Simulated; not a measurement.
## Run report: C₁₀S, geometry relaxation (part 1 of 2)

C₁₀S (slab, 11 atoms in the cell), computed with DFT PBE, scalar-relativistic, plane waves, PAW, PAW set soft_1, no spin polarisation.

The structure derives from a Materials Project entry. The input holds or restrains some coordinates. Forces given for the steps count only the free coordinates. Figures and captions count atoms from 1; the log counts them from 0 in places.

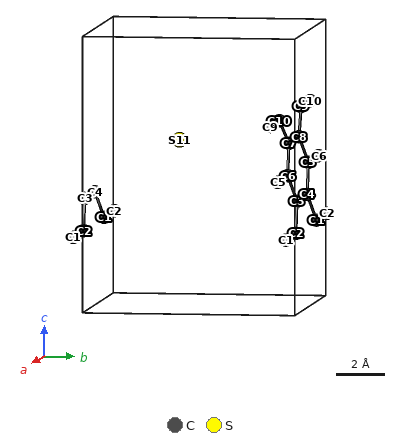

Figure 1. The input geometry (ball-and-stick view of the cell of the calculation, with the vacuum cut short, seen slightly off an axis; neighbours outside the cell are drawn fainter; atoms are numbered from 1 in the order of the input). An atom can appear more than once, as a periodic image.

Summary

- outcome: converged under the restraints of the input
- electrons treated: 46
- free energy: −3398.3417 eV
- work function, top face: 6.37 eV
- work function, bottom face: 6.34 eV
- Fermi energy: −4.610 eV
- gap on the k-point mesh: none (metallic)
- final volume: 745.96 Å³
- work function (upper face): 6.37 eV
- largest force (length of the vector) at the end, held atoms and coordinates included: 7.389 eV/Å
- hardware: 2 threads of Arm Neoverse V1, 24 GiB of memory available, shared host
- wall time: 40 s (CPU time 80 s)
- peak memory: 0.87 GiB

Remarks

Warnings of the run: the exchange-correlation potential is rough where the density is thin.

Input
```yaml
crystal:
  lattice:
    - [4.2718357705, 0.0, 0.0]
    - [-2.1359178852, 8.6110540228, 0.0]
    - [0.0, 0.0, 20.2788015587]
  atoms:
    - { symbol: C, position: [0.1564123854, 0.9794914374, 0.1972503152] }
    - { symbol: C, position: [0.823079052, 0.9794914374, 0.1972503152] }
    - { symbol: C, position: [0.6461581041, 0.9589828748, 0.2574344417] }
    - { symbol: C, position: [0.3128247708, 0.9589828748, 0.2574344417] }
    - { symbol: C, position: [0.1338042381, 0.9383827998, 0.3175270229] }
    - { symbol: C, position: [0.804577907, 0.9383826011, 0.3175270277] }
    - { symbol: C, position: [0.6222260717, 0.917668626, 0.3778997877] }
    - { symbol: C, position: [0.2954419668, 0.9176686383, 0.3778996956] }
    - { symbol: C, position: [0.0947392598, 0.8987954532, 0.432904798] }
    - { symbol: C, position: [0.8040521936, 0.8987947219, 0.4329053437] }
    - { symbol: S, position: [0.5947392598, 1.3987954532, 0.3810069873] }
basis:
  ecutwfc: 420
kpoints:
  mp_grid: { grid: [7, 3, 1] }
hamiltonian:
  xc: pbe
  pseudopotentials: { kind: paw, paw: { folder: soft_1 } }
scf:
  occupations: { method: gaussian, width: 0.1 }
output:
  forces: true
  eigenvalues: true
  write_density: true
  write_potential: true
  elf: true
  volumetric_format: npy
relax:
  adjacent_minimum: "off"
  f_tol: 0.025
  max_steps: 16
  constraints: [{ sites: [0, 1, 2, 3, 4, 5, 6, 7, 8, 9] }, { sites: [10], fix: xy }]
efield:
  axis: 3
  dipole_correction: true
  ramp_width: 0.04
```

Launched with:
```bash
dft run input.yaml --threads 2 --pin off --max-ram 6144MiB --backend cpu --events-out ev --progress --plain --runs-dir out
```

Output
```
Engine: dft, aarch64-unknown-linux-gnu
Pseudopotentials: kind: paw
Pseudopotential: C, paw, valence charge 4, recommended cutoff 420 eV (normal), [file]
Pseudopotential: S, paw, valence charge 6, recommended cutoff 420 eV (normal), [file]
Functional definition: PBE
  parameter kappa = 0.804
  parameter beta = 0.06672455060314922
  exchange = pbe_x(kappa = kappa, mu = beta*pi^2/3)
  correlation = pbe_c(beta = beta)
Crystal: 11 atoms, lattice volume = 745.956 Å³
Basis set: ecut = 420 eV, 14525 PW (Γ), exchange–correlation on 60×120×288 points (8 copies of the dense FFT grid, shifted against one another)
Bands: 34, of which v1, the nominal top of the filled ones, is band 23 counted from 1 (22 counted from 0)
Symmetry: 1 space group operations
Space group: P1 (ITA 1), of the structure as read, at distance tolerance 9.1e-5 Å
k-points: 11 of 21 (time reversal used)
Non-local potential: C, projectors of the file, l = 0: 2, l = 1: 2, l = 2: 1
Non-local potential: S, projectors of the file, l = 0: 2, l = 1: 2, l = 2: 1
PAW form: soft (Blöchl's): semilocal exchange-correlation on the pseudo side does not see the compensation charge
PAW one-centre angular grid: C, 110 points (default); XC on 64 Gauss nodes
PAW one-centre angular grid: S, 110 points (default); XC on 64 Gauss nodes
Initial wavefunctions: pseudopotential atomic-orbital guess
Functional: x = pbe(κ = 0.804, μ = 0.2195149727645171), c = pbe(β = 0.06672455060314922)
SCF iter   1: F=—  HF=-3405.961977 eV  |F-HF|=—  |Δ(HF+E_count)|=         —  Δρ=5.95e-2  dr2=7.90e1  ethr=3.10e-3  p=0.000 e·Å  D=1.25e-7 V/Å  ΔV_dip=-0.00 eV  dr2_dipole=3.66e0  V_vac-E_F(+/−)=7.13/7.13 eV  ⟨swp⟩=8.5  Hψ=1964  notcnv=0  defer=8
efield: sawtooth ramp at fractional position 0.7951 (placed from the atoms, in the widest stretch of the axis that holds none; the zero of the levels goes with the place), width 0.0400; the density the first Hamiltonian is built on has a dipole p = 0.000 e·Å; the dipole correction subtracts the counter field D = 1.25e-7 V/Å, which shifts the + side's vacuum level by -0.00 eV against the − side's; the planar-averaged density in the ramp window peaks in size at 2.8e-7 e/Å³
preconditioner: auto → LDOS  [metal: Δε(μ)=0.017 eV  Ē_g=10.497 eV  σ=0.100 eV  W_gap=0.10  n_scr=62 (ndim 8)  ℏωp=8.2 eV  f_vac=0.703  D(μ)=16.51/eV (n_scr^D=112)  β→1.0]
SCF iter   2: F=—  HF=-3399.287975 eV  |F-HF|=—  |Δ(HF+E_count)|=    6.67e0  Δρ=2.46e-2  dr2=4.93e0  ethr=3.10e-3  p=0.015 e·Å  D=3.72e-3 V/Å  ΔV_dip=-0.08 eV  dr2_dipole=1.14e-1  V_vac-E_F(+/−)=6.40/6.48 eV  ⟨swp⟩=3.7  Hψ=1108  notcnv=0  defer=34
SCF iter   3: F=—  HF=-3398.504200 eV  |F-HF|=—  |Δ(HF+E_count)|=   7.84e-1  Δρ=1.33e-2  dr2=1.32e0  ethr=3.10e-3  p=-0.009 e·Å  D=-2.21e-3 V/Å  ΔV_dip=0.04 eV  dr2_dipole=1.97e-2  V_vac-E_F(+/−)=6.44/6.40 eV  ⟨swp⟩=3.0  Hψ=819  notcnv=0  defer=54
SCF iter   4: F=—  HF=-3398.507408 eV  |F-HF|=—  |Δ(HF+E_count)|=   3.21e-3  Δρ=1.39e-2  dr2=1.97e0  ethr=2.86e-3  p=0.010 e·Å  D=2.34e-3 V/Å  ΔV_dip=-0.05 eV  dr2_dipole=8.87e-2  V_vac-E_F(+/−)=6.25/6.30 eV  ⟨swp⟩=2.2  Hψ=612  notcnv=0  defer=58
SCF iter   5: F=—  HF=-3398.377169 eV  |F-HF|=—  |Δ(HF+E_count)|=   1.30e-1  Δρ=6.03e-3  dr2=3.17e-1  ethr=2.86e-3  p=0.014 e·Å  D=3.41e-3 V/Å  ΔV_dip=-0.07 eV  dr2_dipole=4.92e-3  V_vac-E_F(+/−)=6.27/6.34 eV  ⟨swp⟩=1.0  Hψ=344  notcnv=0  defer=58
SCF iter   6: F=—  HF=-3398.345843 eV  |F-HF|=—  |Δ(HF+E_count)|=   3.13e-2  Δρ=2.34e-3  dr2=5.50e-2  ethr=6.89e-4  p=0.013 e·Å  D=3.05e-3 V/Å  ΔV_dip=-0.06 eV  dr2_dipole=6.01e-3  V_vac-E_F(+/−)=6.30/6.36 eV  ⟨swp⟩=1.4  Hψ=320  notcnv=0  defer=58
SCF iter   7: F=—  HF=-3398.345755 eV  |F-HF|=—  |Δ(HF+E_count)|=   8.75e-5  Δρ=2.59e-3  dr2=5.71e-2  ethr=1.20e-4  p=0.008 e·Å  D=1.95e-3 V/Å  ΔV_dip=-0.04 eV  dr2_dipole=4.47e-3  V_vac-E_F(+/−)=6.32/6.35 eV  ⟨swp⟩=2.1  Hψ=521  notcnv=0  defer=55
SCF iter   8: F=—  HF=-3398.342697 eV  |F-HF|=—  |Δ(HF+E_count)|=   3.06e-3  Δρ=1.16e-3  dr2=1.62e-2  ethr=1.20e-4  p=0.006 e·Å  D=1.42e-3 V/Å  ΔV_dip=-0.03 eV  dr2_dipole=2.28e-3  V_vac-E_F(+/−)=6.32/6.35 eV  ⟨swp⟩=1.0  Hψ=319  notcnv=0  defer=55
SCF iter   9: F=—  HF=-3398.341915 eV  |F-HF|=—  |Δ(HF+E_count)|=   7.82e-4  Δρ=8.81e-4  dr2=6.71e-3  ethr=3.52e-5  p=0.002 e·Å  D=4.77e-4 V/Å  ΔV_dip=-0.01 eV  dr2_dipole=6.56e-4  V_vac-E_F(+/−)=6.34/6.35 eV  ⟨swp⟩=1.0  Hψ=345  notcnv=0  defer=55
SCF iter  10: F=—  HF=-3398.341653 eV  |F-HF|=—  |Δ(HF+E_count)|=   2.62e-4  Δρ=2.71e-4  dr2=7.42e-4  ethr=1.46e-5  p=-0.001 e·Å  D=-3.53e-4 V/Å  ΔV_dip=0.01 eV  dr2_dipole=1.27e-4  V_vac-E_F(+/−)=6.35/6.34 eV  ⟨swp⟩=1.1  Hψ=319  notcnv=0  defer=55
SCF iter  11: F=—  HF=-3398.341658 eV  |F-HF|=—  |Δ(HF+E_count)|=   4.68e-6  Δρ=8.46e-5  dr2=4.70e-5  ethr=1.61e-6  p=-0.005 e·Å  D=-1.09e-3 V/Å  ΔV_dip=0.02 eV  dr2_dipole=4.37e-6  V_vac-E_F(+/−)=6.36/6.34 eV  ⟨swp⟩=1.4  Hψ=340  notcnv=0  defer=55
SCF iter  12: F=—  HF=-3398.341679 eV  |F-HF|=—  |Δ(HF+E_count)|=   2.10e-5  Δρ=3.70e-5  dr2=2.12e-5  ethr=3.40e-8  p=-0.006 e·Å  D=-1.44e-3 V/Å  ΔV_dip=0.03 eV  dr2_dipole=4.07e-7  V_vac-E_F(+/−)=6.37/6.34 eV  ⟨swp⟩=29.9  Hψ=5044  notcnv=0
SCF iter  13: F=-3398.341680 eV  HF=-3398.341683 eV  |F-HF|=2.60e-6  |Δ(HF+E_count)|=   4.23e-6  Δρ=2.97e-5  dr2=6.43e-6  ethr=3.40e-8  p=-0.006 e·Å  D=-1.55e-3 V/Å  ΔV_dip=0.03 eV  dr2_dipole=5.32e-8  V_vac-E_F(+/−)=6.37/6.34 eV  ⟨swp⟩=18.0  Hψ=3338  notcnv=0
SCF 1 converged in 13 iterations: F = -3398.341680 eV  dr2 = 6.43e-6
  greatest PAW one-centre occupation: 0.880 electrons in one spin orbital (limit 2), on the S atom at site 10 (counted from 0), in its partial waves of l = 0
relax step   1: F+E_penalty+E_count = -3398.34168037 eV  Δ(F+E_penalty+E_count) = +0.000e0 eV  max|allowed force component| = 1.090e-2 eV/Å  Δτ_max = 0.0000 Å  (13 SCF iters, dr2 threshold 1.56e-5 eV, accepted)
Initial density: handed on by an earlier stage of this run
Initial wavefunctions: those handed on with the density
iter 1 solved again at ethr=1.40e-8 eV; its pass at ethr=3.10e-3 eV (dr2=6.43e-6 eV) is discarded
SCF iter   1: F=—  HF=-3398.341642 eV  |F-HF|=—  |Δ(HF+E_count)|=         —  Δρ=2.98e-5  dr2=6.42e-6  ethr=1.40e-8  p=-0.006 e·Å  D=-1.55e-3 V/Å  ΔV_dip=0.03 eV  dr2_dipole=4.98e-8  V_vac-E_F(+/−)=6.37/6.34 eV  ⟨swp⟩=1.0  Hψ=1012  notcnv=0
efield: sawtooth ramp at fractional position 0.7951 (handed on by an earlier solve), width 0.0400; the density the first Hamiltonian is built on has a dipole p = -0.006 e·Å; the dipole correction subtracts the counter field D = -1.55e-3 V/Å, which shifts the + side's vacuum level by +0.03 eV against the − side's; the planar-averaged density in the ramp window peaks in size at 4.3e-7 e/Å³
preconditioner: auto → LDOS  [metal: Δε(μ)=0.005 eV  Ē_g=10.961 eV  σ=0.100 eV  W_gap=0.03  n_scr=62 (ndim 8)  ℏωp=9.0 eV  f_vac=0.717  D(μ)=19.88/eV (n_scr^D=136)  β→1.0]
SCF iter   2: F=—  HF=-3398.341686 eV  |F-HF|=—  |Δ(HF+E_count)|=   4.37e-5  Δρ=6.96e-5  dr2=3.76e-5  ethr=1.40e-8  p=-0.007 e·Å  D=-1.59e-3 V/Å  ΔV_dip=0.03 eV  dr2_dipole=1.15e-6  V_vac-E_F(+/−)=6.37/6.34 eV  ⟨swp⟩=2.0  Hψ=502  notcnv=0
SCF iter   3: F=—  HF=-3398.341683 eV  |F-HF|=—  |Δ(HF+E_count)|=   2.49e-6  Δρ=2.67e-5  dr2=6.20e-6  ethr=1.40e-8  p=-0.007 e·Å  D=-1.59e-3 V/Å  ΔV_dip=0.03 eV  dr2_dipole=2.04e-7  V_vac-E_F(+/−)=6.37/6.34 eV  ⟨swp⟩=2.0  Hψ=496  notcnv=0
SCF iter   4: F=—  HF=-3398.341683 eV  |F-HF|=—  |Δ(HF+E_count)|=   9.84e-8  Δρ=2.03e-5  dr2=3.30e-6  ethr=1.35e-8  p=-0.007 e·Å  D=-1.59e-3 V/Å  ΔV_dip=0.03 eV  dr2_dipole=6.89e-8  V_vac-E_F(+/−)=6.37/6.34 eV  ⟨swp⟩=1.0  Hψ=316  notcnv=0
SCF iter   5: F=—  HF=-3398.341683 eV  |F-HF|=—  |Δ(HF+E_count)|=   1.94e-8  Δρ=1.12e-5  dr2=8.16e-7  ethr=7.17e-9  p=-0.007 e·Å  D=-1.60e-3 V/Å  ΔV_dip=0.03 eV  dr2_dipole=4.22e-9  V_vac-E_F(+/−)=6.37/6.34 eV  ⟨swp⟩=1.0  Hψ=316  notcnv=0
SCF iter   6: F=-3398.341683 eV  HF=-3398.341683 eV  |F-HF|=5.75e-8  |Δ(HF+E_count)|=   3.34e-8  Δρ=2.98e-6  dr2=7.55e-8  ethr=2.17e-10  p=-0.007 e·Å  D=-1.61e-3 V/Å  ΔV_dip=0.03 eV  dr2_dipole=2.13e-10  V_vac-E_F(+/−)=6.37/6.34 eV  ⟨swp⟩=13.3  Hψ=2708  notcnv=0
SCF 2 converged in 6 iterations: F = -3398.341683 eV  dr2 = 7.55e-8
relax step   2: F+E_penalty+E_count = -3398.34168297 eV  Δ(F+E_penalty+E_count) = -2.602e-6 eV  max|allowed force component| = 1.094e-2 eV/Å  Δτ_max = 0.0000 Å  (6 SCF iters, accepted)
```

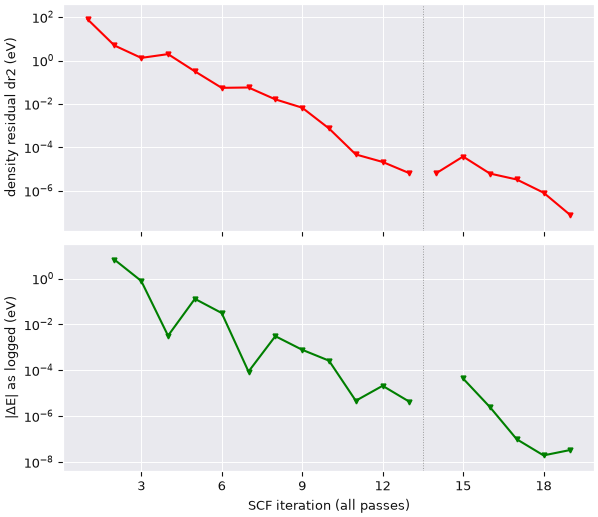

Figure 2. Convergence of the self-consistent field: density residual dr2 and size of the energy change against the SCF iteration. The dotted lines part the SCF passes of the relaxation: geometry steps, rejected trials and re-solves on a re-selected basis. The passes take 13 and 6 iterations.
